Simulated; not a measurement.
# Charge states of V_O(2) in HfO₂

An O vacancy (V_O(2)) in HfO₂ (P2₁/c), in a supercell of 96 atoms. The total energies were computed with HSE06, at geometries from r²SCAN. The number in brackets tells inequivalent sites apart, in the order of the run's input. Formation energies are given under O-rich conditions. The solid line is the lowest formation energy, dotted lines continue each charge state, and the slope is the charge.

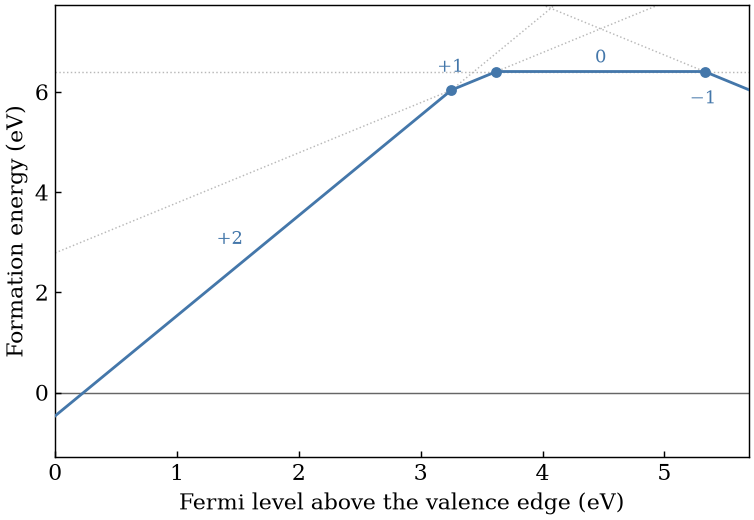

**Which charge state is the lowest with the Fermi level 1.1 eV above the valence edge, and what does the defect cost there?** +2, at 1.73 eV.

**Where is the level ε(+2/+1)?** 3.25 eV above the valence edge, which is 2.44 eV below the conduction edge.

**Does it act as a donor or an acceptor when the Fermi level is in the middle of the gap?** As a donor: it is positively charged.

Where a line runs below zero the crystal would take up the defect until the Fermi level has moved. Charge states from +2 to −1 were run. The corrections for finite cell size reach 0.23 eV. The gap is 5.69 eV in HSE06. Compounds other than the host aren't considered in these limits.

Measured cost of this study's runs, whether or not they are used above, on shared hosts:

| run | level | formula | atoms | charge | k-mesh | cutoff | hardware | wall time |
| --- | --- | --- | --- | --- | --- | --- | --- | --- |
| SCF and fields at the nuclei | HSE06, spin-polarised | Hf32O63 | 95 | -1 | 1×1×1 | 420 eV | 1 × NVIDIA GB200 with 32 threads of Arm Neoverse V2 | 27 s |
| SCF | HSE06 | Hf32O63 | 95 | 0 | 1×1×1 | 420 eV | 1 × NVIDIA GB200 with 32 threads of Arm Neoverse V2 | 11 s |
| SCF and fields at the nuclei | HSE06, spin-polarised | Hf32O63 | 95 | +1 | 1×1×1 | 420 eV | 1 × NVIDIA GB200 with 32 threads of Arm Neoverse V2 | 24 s |
| SCF | HSE06 | Hf32O63 | 95 | +2 | 1×1×1 | 420 eV | 1 × NVIDIA GB200 with 32 threads of Arm Neoverse V2 | 10 s |
| SCF and bands | HSE06 | HfO2 | 12 | 0 | 2×2×2 | 420 eV | 1 × NVIDIA GB200 with 32 threads of Arm Neoverse V2 | 1.8 min |
| place-levels (post-processing) | HSE06 | Hf32O63 | 95 | 0 | – | – | 32 threads of Arm Neoverse V2 | 0.25 s |

Each time is that of one step. Some steps read the files of earlier runs, which need not all be listed here.
